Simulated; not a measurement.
# The g tensor of FeClO, calculated

Aim: the g tensor that the resonance of FeClO should show and the anisotropy of its spins, with the hyperfine coupling at the magnetic ion.

Method: DFT, PBE+U, plane-wave PAW, PAW set soft_2, collinear spin, scalar-relativistic.

The database entry behind the starting cell differs from later determinations by our own check (an axis about 3.3 % short against later determinations), so it need not match the best structure at ambient conditions.

In doubt: on Fe and Co compounds r2SCAN can change the orbital order between nearby geometries, unless the shell is half filled (in some of the runs), which bears on forces and vibrations.

### 1. The structure

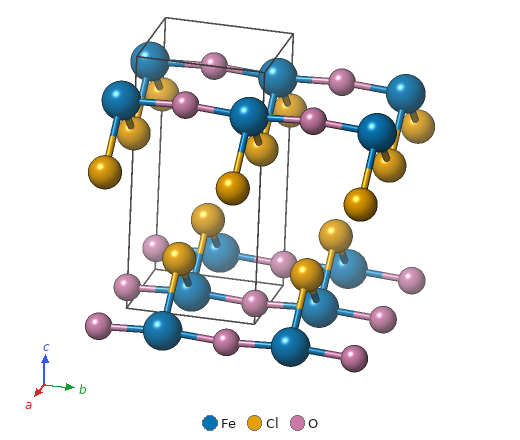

Start, viewed slightly off an axis; iron blue, chlorine orange, oxygen pink. 2×2×1 cells are drawn. Some periodic images of atoms are drawn too.

The structure is an entry of the Crystallography Open Database.

The 2 Fe moments of the cell that is run start parallel. In a paramagnet exchange averages the ions' tensors into one line, which the cell's tensor stands for; it tells nothing where the spins pair up instead.

### 2. Spin density and spin-orbit coupling

One collinear run gives the spin density, also at the nuclei; a second pass then couples the two spin channels by spin-orbit coupling for several directions of the moment, which gives orbital moments and direction energies. U = 4 eV on Fe is meant to offset the tendency of semilocal functionals to spread the spin.

File input.yaml:

```yaml
crystal:
  lattice:
    - [3.3, 0.0, 0.0]
    - [0.0, 3.75, 0.0]
    - [0.0, 0.0, 7.65]
  atoms:
    - { symbol: Fe, position: [0.5, 0.0, 0.903], spin: 5.0 }
    - { symbol: Fe, position: [0.0, 0.5, 0.097], spin: 5.0 }
    - { symbol: Cl, position: [0.0, 0.0, 0.695] }
    - { symbol: Cl, position: [0.5, 0.5, 0.305] }
    - { symbol: O, position: [0.0, 0.0, 0.083] }
    - { symbol: O, position: [0.5, 0.5, 0.917] }
magnetization:
  spin_polarized: true
kpoints:
  mp_grid: { grid: [6, 5, 3] }
scf:
  lower_state_search: "off"
  occupations: { method: fermi_dirac, width: 0.01 }
hamiltonian:
  xc: pbe
  hubbard: [{ species: Fe, l: d, u_eff: 4 }]
output:
  efg:
    contact_densities: true
    quadrupole_moments_barn: { Cl: -0.08112, O: -0.02558 }
  forces: true
  eigenstates:
    nscf_kmesh: { grid: [6, 5, 3] }
    top_band: c51
    magnetocrystalline_anisotropy:
      directions:
# [... lines on directions and stored grids left out ...]
```

Launch:

```
dft run input.yaml --threads 2 --pin off --max-ram 5120MiB --backend cpu --events-out ev --progress --plain --runs-dir out
```

Numbers of over 12 decimals in the logs are rounded to 6 here.

What it wrote:

```text
[...]
Engine: dft, aarch64-unknown-linux-gnu
Pseudopotentials: kind: paw
Pseudopotential: Fe, paw, valence charge 16, recommended cutoff 420 eV (normal), Fe.paw
Pseudopotential: Cl, paw, valence charge 7, recommended cutoff 420 eV (normal), Cl.paw
Pseudopotential: O, paw, valence charge 6, recommended cutoff 420 eV (normal), O.paw
Functional definition: PBE
  parameter kappa = 0.804
  parameter beta = 0.066725
  exchange = pbe_x(kappa = kappa, mu = beta*pi^2/3)
  correlation = pbe_c(beta = beta)
Crystal: 6 atoms, lattice volume = 94.669 Å³
Basis set: ecut = 420 eV, 1847 PW (Γ), exchange–correlation on 48×54×108 points (8 copies of the dense FFT grid, shifted against one another)
Bands: 41, of which v1, the nominal top of the filled ones, is band 29 counted from 1 (28 counted from 0)
Symmetry: 8 space group operations
Space group: Pmmn (ITA 59), of the structure as read, at distance tolerance 4.6e-5 Å
Magnetic group: BNS 59.405 (UNI 503), of the structure as read, at distance tolerance 4.6e-5 Å
k-points: 24 of 90
Non-local potential: Fe, projectors of the file, l = 0: 3, l = 1: 2, l = 2: 3, l = 3: 1
Non-local potential: Cl, projectors of the file, l = 0: 2, l = 1: 2, l = 2: 2
Non-local potential: O, projectors of the file, l = 0: 2, l = 1: 2, l = 2: 1
PAW form: soft (Blöchl's): semilocal exchange-correlation on the pseudo side does not see the compensation charge
PAW one-centre angular grid: Fe, 590 points (default); XC on 64 Gauss nodes
PAW one-centre angular grid: Cl, 110 points (default); XC on 64 Gauss nodes
PAW one-centre angular grid: O, 110 points (default); XC on 64 Gauss nodes
Initial density: superposition of atomic densities (chi_scale 0.1, normalization cell, long waves kept (reshape's long-wave potential 0.30 eV rms))
Starting moments: Σ|m| = 10 μB on 2 of 6 sites
Initial wavefunctions: pseudopotential atomic-orbital guess
Functional: x = pbe(κ = 0.804, μ = 0.219515), c = pbe(β = 0.066725)
SCF iter   1: F=—  HF=-12250.252273 eV  |F-HF|=—  |Δ(HF+E_count)|=         —  Δρ=5.00e-2 (↑2.97e-2 ↓5.00e-2)  dr2=3.21e0  dr2_m=9.31e-1  M=9.916 μB ∫|m|=9.916 μB  β_m=0.30  ethr=3.10e-3  ⟨swp⟩=7.1  Hψ=8183  notcnv=0
preconditioner: auto → Resta (q_TF=auto, 2.514 Å⁻¹)  ε∞=4.6  [insulator: Δε(μ)=0.052 eV  Ē_g=12.992 eV  σ=0.010 eV  W_gap=0.50  n_scr=22 (ndim 8)  ℏωp=24.7 eV  f_vac=0.146  D(μ)=2.19/eV (n_scr^D=12)  ε∞_Penn≈4.6]
spin=Collinear: Resta preconditioning applied to the charge; magnetization (m = ρ↑ − ρ↓) channel mixes plain (no charge-response kernel on spin).
SCF iter   2: F=—  HF=-12250.575600 eV  |F-HF|=—  |Δ(HF+E_count)|=   3.23e-1  Δρ=2.43e-2 (↑2.43e-2 ↓2.34e-2)  dr2=6.41e-1  dr2_m=3.24e-1  M=10.000 μB ∫|m|=10.000 μB  β_m=0.30  ethr=3.10e-3  ⟨swp⟩=2.1  Hψ=3127  notcnv=0  defer=218
SCF iter   3: F=—  HF=-12250.906419 eV  |F-HF|=—  |Δ(HF+E_count)|=   3.31e-1  Δρ=2.00e-2 (↑1.66e-2 ↓2.00e-2)  dr2=2.16e-1  dr2_m=2.19e-1  M=10.000 μB ∫|m|=10.000 μB  β_m=0.30  ethr=1.10e-3  ⟨swp⟩=2.0  Hψ=2667  notcnv=0  defer=219
SCF iter   4: F=—  HF=-12251.107934 eV  |F-HF|=—  |Δ(HF+E_count)|=   2.02e-1  Δρ=1.30e-2 (↑1.22e-2 ↓1.30e-2)  dr2=3.67e-2  dr2_m=1.23e-1  M=10.000 μB ∫|m|=10.000 μB  β_m=0.30  ethr=3.72e-4  ⟨swp⟩=2.7  Hψ=3148  notcnv=0  defer=219
SCF iter   5: F=—  HF=-12251.207220 eV  |F-HF|=—  |Δ(HF+E_count)|=   9.93e-2  Δρ=9.79e-3 (↑9.33e-3 ↓9.79e-3)  dr2=5.18e-3  dr2_m=7.77e-2  M=10.000 μB ∫|m|=10.000 μB  β_m=0.30  ethr=6.33e-5  ⟨swp⟩=2.5  Hψ=3360  notcnv=0  defer=219
SCF iter   6: F=—  HF=-12251.259388 eV  |F-HF|=—  |Δ(HF+E_count)|=   5.22e-2  Δρ=7.71e-3 (↑7.51e-3 ↓7.71e-3)  dr2=2.31e-3  dr2_m=4.98e-2  M=10.000 μB ∫|m|=10.001 μB  β_m=0.30  ethr=8.93e-6  ⟨swp⟩=2.5  Hψ=3466  notcnv=0  defer=219
SCF iter   7: F=—  HF=-12251.287938 eV  |F-HF|=—  |Δ(HF+E_count)|=   2.86e-2  Δρ=6.34e-3 (↑5.80e-3 ↓6.34e-3)  dr2=1.32e-3  dr2_m=3.18e-2  M=10.000 μB ∫|m|=10.001 μB  β_m=0.30  ethr=3.99e-6  ⟨swp⟩=2.1  Hψ=3443  notcnv=0  defer=219
Mixer restart at iter 7: flushing history
spin-set hold released at iteration 7 (site moments contracting): the magnetisation degrees of freedom join the quasi-Newton model from the next iteration; the mixer history was flushed
SCF iter   8: F=—  HF=-12251.304129 eV  |F-HF|=—  |Δ(HF+E_count)|=   1.62e-2  Δρ=5.25e-3 (↑4.51e-3 ↓5.25e-3)  dr2=1.87e-3  dr2_m=2.04e-2  M=10.000 μB ∫|m|=10.001 μB  β_m=0.61  ethr=2.28e-6  ⟨swp⟩=2.1  Hψ=3267  notcnv=0  defer=219
SCF iter   9: F=—  HF=-12251.326654 eV  |F-HF|=—  |Δ(HF+E_count)|=   2.25e-2  Δρ=1.05e-3 (↑1.05e-3 ↓9.02e-4)  dr2=2.04e-3  dr2_m=8.10e-5  M=10.000 μB ∫|m|=10.002 μB  β_m=0.58  ethr=2.28e-6  ⟨swp⟩=3.1  Hψ=4285  notcnv=0  defer=219
SCF iter  10: F=—  HF=-12251.326372 eV  |F-HF|=—  |Δ(HF+E_count)|=   2.81e-4  Δρ=7.33e-4 (↑1.82e-4 ↓7.33e-4)  dr2=5.69e-4  dr2_m=1.30e-4  M=10.000 μB ∫|m|=10.002 μB  β_m=0.62  ethr=2.28e-6  ⟨swp⟩=2.1  Hψ=3530  notcnv=0  defer=218
SCF iter  11: F=—  HF=-12251.326362 eV  |F-HF|=—  |Δ(HF+E_count)|=   1.02e-5  Δρ=1.83e-4 (↑1.33e-4 ↓1.83e-4)  dr2=4.88e-5  dr2_m=1.25e-5  M=10.000 μB ∫|m|=10.003 μB  β_m=0.72  ethr=9.80e-7  ⟨swp⟩=2.1  Hψ=2435  notcnv=0  defer=218
SCF iter  12: F=—  HF=-12251.326364 eV  |F-HF|=—  |Δ(HF+E_count)|=   1.93e-6  Δρ=7.34e-5 (↑3.16e-5 ↓7.34e-5)  dr2=5.57e-6  dr2_m=1.00e-6  M=10.000 μB ∫|m|=10.003 μB  β_m=0.68  ethr=8.42e-8  ⟨swp⟩=2.0  Hψ=2648  notcnv=0  defer=218
SCF iter  13: F=—  HF=-12251.326365 eV  |F-HF|=—  |Δ(HF+E_count)|=   1.37e-6  Δρ=1.46e-5 (↑7.79e-6 ↓1.46e-5)  dr2=2.73e-7  dr2_m=4.99e-8  M=10.000 μB ∫|m|=10.003 μB  β_m=0.84  ethr=9.60e-9  ⟨swp⟩=2.2  Hψ=2697  notcnv=0  defer=218
SCF iter  14: F=-12251.326366 eV  HF=-12251.326366 eV  |F-HF|=1.88e-8  |Δ(HF+E_count)|=   4.48e-7  Δρ=4.46e-6 (↑2.29e-6 ↓4.46e-6)  dr2=4.52e-8  dr2_m=2.56e-9  M=10.000 μB ∫|m|=10.003 μB  ethr=1.72e-10  ⟨swp⟩=16.2  Hψ=14015  notcnv=0
SCF 1 converged in 14 iterations: F = -12251.326366 eV  dr2 = 4.52e-8
  greatest PAW one-centre occupation: 1.003 electrons in one spin orbital (limit 2), on the Fe atom at site 1 (counted from 0), in its partial waves of l = 1
NSCF: frozen V_eff on 24 k-points
Magnetocrystalline anisotropy: 0 of 24 k-points coupled
Magnetocrystalline anisotropy: 24 of 24 k-points coupled
SCF converged after 14 iterations
Magnetization: 10.0000 μB (34.0000 up, 24.0000 down)
Absolute magnetization: 10.0025 μB (∫|ρ↑−ρ↓|, with the PAW one-centre terms)
Spin contamination: 0.0088 ħ² per cell (⟨S²⟩ above its minimum at these occupations)
Per-site moments (μB) at R_I (Å): [(3.746526, 0.774698), (3.746526, 0.774698), (0.237556, 0.945554), (0.237556, 0.945554), (0.417576, 0.774698), (0.417576, 0.774698)]
Free energy (F): -12251.326366 eV
Harris-Foulkes:  -12251.326366 eV  (|F-HF|=1.88e-8)
Internal energy: -12251.326366 eV  (E = F + TS)
E sigma→0 (E₀):  -12251.326366 eV
Fermi energy:    6.806966 eV
[...]
--- Forces (eV/Å), atoms counted from 1 ---
  atom   1  Fe     0.00000000     0.00000000    -0.52030478
  atom   2  Fe     0.00000000     0.00000000     0.52030478
  atom   3  Cl     0.00000000     0.00000000    -1.75261644
  atom   4  Cl     0.00000000     0.00000000     1.75261644
  atom   5  O      0.00000000     0.00000000    -1.08069581
  atom   6  O      0.00000000     0.00000000     1.08069581
  max |Σ_I F_I| component: 2.22e-16 eV/Å
--- PAW observables at the nuclei: V_zz in 10²¹ V/m², potentials from the cell's mean, atoms counted from 1 ---
  atom   1  Fe V_zz =    -8.910579   η = 0.2868   by run symmetry: allowed
            electrostatic potential = -3199.077661 V   contact ρ = 100572.270211 e/Å³   contact ρ_s (e/Å³): all electrons -2.387871, valence +7.663516
  atom   2  Fe V_zz =    -8.910579   η = 0.2868   by run symmetry: allowed
            electrostatic potential = -3199.077661 V   contact ρ = 100572.270211 e/Å³   contact ρ_s (e/Å³): all electrons -2.387871, valence +7.663516
  atom   3  Cl V_zz =   -10.197399   η = 0.3233   by run symmetry: allowed   C_q = +20.0019 MHz
            electrostatic potential = -1776.372983 V   contact ρ = 24096.094355 e/Å³   contact ρ_s (e/Å³): all electrons +1.235135, valence +1.311549
  atom   4  Cl V_zz =   -10.197399   η = 0.3233   by run symmetry: allowed   C_q = +20.0019 MHz
            electrostatic potential = -1776.372983 V   contact ρ = 24096.094355 e/Å³   contact ρ_s (e/Å³): all electrons +1.235135, valence +1.311549
  atom   5  O  V_zz =    -2.166264   η = 0.7788   by run symmetry: allowed   C_q = +1.3399 MHz
            electrostatic potential = -621.402583 V   contact ρ = 2157.486530 e/Å³   contact ρ_s (e/Å³): all electrons +2.264481, valence +2.899821
  atom   6  O  V_zz =    -2.166264   η = 0.7788   by run symmetry: allowed   C_q = +1.3399 MHz
            electrostatic potential = -621.402583 V   contact ρ = 2157.486530 e/Å³   contact ρ_s (e/Å³): all electrons +2.264481, valence +2.899821
--- Band table (eV; the first three rows and the last of 48) ---
[...]
Occupation matrices written to <dir>
```

The job ended after 75 s (2 threads of Arm Neoverse V2, shared host; peak memory 0.59 GiB).

The cell carries 10.00 μB, S = 5/2 on each ion. Fe (atom 2) has 4 O + 2 Cl at 1.88 to 2.29 Å round it and 3.75 μB in its sphere.

The spin-orbit pass, by direction of the magnetisation (its table summed over the atoms):

| direction | energy (meV) | orbital moment (μB) | on atom 1 (μB) |
| --- | --- | --- | --- |
| [1 0 0] | 0.0000 | 0.0501 | 0.0191 |
| [0 1 0] | -1.6633 | 0.0636 | 0.0267 |
| [0 0 1] | 0.2132 | 0.0498 | 0.0191 |
| [1 1 0] | -0.8491 | 0.0568 | 0.0229 |
| [1 0 1] | 0.1116 | 0.0501 | 0.0191 |
| [0 1 1] | -0.7448 | 0.0567 | 0.0229 |
| [1 1 1] | -0.4977 | 0.0546 | 0.0217 |

With g(n) = 2.0023 + L(n)/S, L and S summed over the cell's ions (S = 5), fitted to a symmetric tensor and averaged over the point group, the principal values are:

| g | axis x | axis y | axis z |
| --- | --- | --- | --- |
| 2.0123 | 0.00 | 0.00 | 1.00 |
| 2.0123 | 1.00 | 0.00 | 0.00 |
| 2.0150 | 0.00 | 1.00 | 0.00 |

The direction energies per ion, fitted to a tensor and divided by S(S − 1/2), give D = -1.43 cm⁻¹ (-42.8 GHz), E = -0.086 cm⁻¹ (-2.58 GHz).

Contact couplings, A_iso = (4μ₀/3h) μB g_N μN ρ_s(0)/2S, with the ion's S:

| atom | nucleus | atoms with this value | A_iso (MHz) |
| --- | --- | --- | --- |
| 5 | ¹⁷O | 2 | -40.6 |
| 3 | ³⁵Cl | 2 | 16.0 |
| 1 | ⁵⁷Fe | 2 | -10.2 |

The ion's own value rests on core polarisation and comes out too small in this program at this level.

### 3. The ladder

No level is known beforehand to be right for these quantities, so numerical settings and the positions are varied. Left out: PBE, LDA and r2SCAN, where the moment isn't a whole number.

Times are on 2 threads of Arm Neoverse V2, shared host.

| run | mesh | time | moment (μB) | g₁ | g₂ | g₃ | D (MHz) | A_iso ⁵⁷Fe (MHz) | A_iso ¹⁷O (MHz) |
| --- | --- | --- | --- | --- | --- | --- | --- | --- | --- |
| PBE+U Fe 4 eV | 6×5×3 | 75 s | 5.00 | 2.0123 | 2.0123 | 2.0150 | -42796 | -10.2 | -40.6 |
| PBE+U Fe 4 eV, relaxed positions | 6×5×3 | 71 s | 5.00 | 2.0123 | 2.0126 | 2.0142 | 18591 | -13.0 | -41.7 |
| PBE+U Fe 4 eV, cutoff 750 eV | 6×5×3 | 89 s | 5.00 | 2.0122 | 2.0123 | 2.0150 | -42540 | -10.3 | -40.7 |

### 4. A run with a fault

One setting is now spoilt on purpose, to see whether the program objects and how far the results move.

Changes to input.yaml since step 2:

```diff
@@ -29,3 +29,3 @@
     nscf_kmesh: { grid: [6, 5, 3] }
-    top_band: c51
+    top_band: c10
     magnetocrystalline_anisotropy:
```

What it wrote:

```text
[...]
[... 10 set-up lines as in the run before ...]
Crystal: 6 atoms, lattice volume = 94.669 Å³
Basis set: ecut = 420 eV, 1847 PW (Γ), exchange–correlation on 48×54×108 points (8 copies of the dense FFT grid, shifted against one another)
Bands: 41, of which v1, the nominal top of the filled ones, is band 29 counted from 1 (28 counted from 0)
[... 2 set-up lines as in the run before ...]
[...]
atom   1  Fe V_zz =    -8.910581   η = 0.2868   by run symmetry: allowed
            electrostatic potential = -3199.077661 V   contact ρ = 100572.270206 e/Å³   contact ρ_s (e/Å³): all electrons -2.387872, valence +7.663515
  atom   2  Fe V_zz =    -8.910581   η = 0.2868   by run symmetry: allowed
            electrostatic potential = -3199.077661 V   contact ρ = 100572.270206 e/Å³   contact ρ_s (e/Å³): all electrons -2.387872, valence +7.663515
[...]
atom   6  O  V_zz =    -2.166264   η = 0.7788   by run symmetry: allowed   C_q = +1.3399 MHz
            electrostatic potential = -621.402582 V   contact ρ = 2157.486529 e/Å³   contact ρ_s (e/Å³): all electrons +2.264482, valence +2.899822
--- Band table (eV; the first three rows and the last of 48) ---
[...]
Occupation matrices written to <dir>
Error: eigenstates: no magnetocrystalline anisotropy is made: the bands end 8.0 eV over the Fermi level, and the spin–orbit coupling is known for bands that end 20 eV over it or higher: raise output.eigenstates.top_band. The table stands
[key lines of the parts left out:]
SCF converged after 14 iterations
Magnetization: 10.0000 μB (34.0000 up, 24.0000 down)
Free energy (F): -12251.326366 eV
Fermi energy:    6.806966 eV
```

It took 13 s on 2 threads; peak memory 0.52 GiB.

The run ended with the error above. The fault: the empty bands end far under 20 eV over the Fermi level. The fix: ask for empty bands up to 20 eV above the Fermi level.

### 5. Outcome

| Quantity | Value |
| --- | --- |
| spin | S = 5/2 on Fe (as for Fe³⁺ high-spin d⁵), 4 O + 2 Cl at 1.88 to 2.29 Å |
| g | ⊥ 2.0123, ∥ 2.0150 |
| D | -1.43 cm⁻¹ (-42.8 GHz) |
| E | -0.086 cm⁻¹ (-2.58 GHz) |
| A_iso on O, atom 5 | -40.6 MHz (¹⁷O) |
| A_iso on Cl, atom 3 | 16.0 MHz (³⁵Cl) |
| A_iso on Fe, atom 1 | -10.2 MHz (⁵⁷Fe) |

**Reading.** As a paramagnet of local spins, FeClO has S = 5/2 on each ion and g = ⊥ 2.0123, ∥ 2.0150, with D = -1.43 cm⁻¹ (-42.8 GHz) (PBE+U Fe 4 eV); the run puts the contact coupling on Fe at -10 MHz. The shift from the free-electron value is small, as for a half-filled shell without orbital momentum. The run with cutoff 750 eV moves g by 0.0001. Relaxing the positions moves the mean g by -0.0002 and D from -42796 to 18591 MHz. Forces of up to 1.8 eV/Å remain on the given positions, so the site's shape, and with it g and the couplings, may be off. Orbital moments are counted in the atomic spheres alone. The contact coupling of a d ion comes from core polarisation, which the runs underestimate, at times by more than half, by the functional and perhaps by the program's treatment of the core; the orbital part of the hyperfine coupling isn't included. The parallel pattern is a device, not a claim about the crystal's order. In it the couplings also hold the fields sent by neighbouring ions, which cancel in part in other patterns, so they aren't those of a dilute ion. In a concentrated magnet the direction energies also hold anisotropic exchange.

[Logs are printed without paths, hosts, clocks, repeated set-up lines and the standing remarks that a program may print on its own settings, such as how far it seeks lower states.]

[Hosts, paths, dates, database ids (printed as entryN), source tags and the programs' standing remarks are cut or masked in the printed files.]

[A later check with an all-electron program, on Mn²⁺ in one crystal, gave about the same coupling, so for Mn the shortfall against experiment is probably not the program's treatment of the core; other ions were not checked so.]
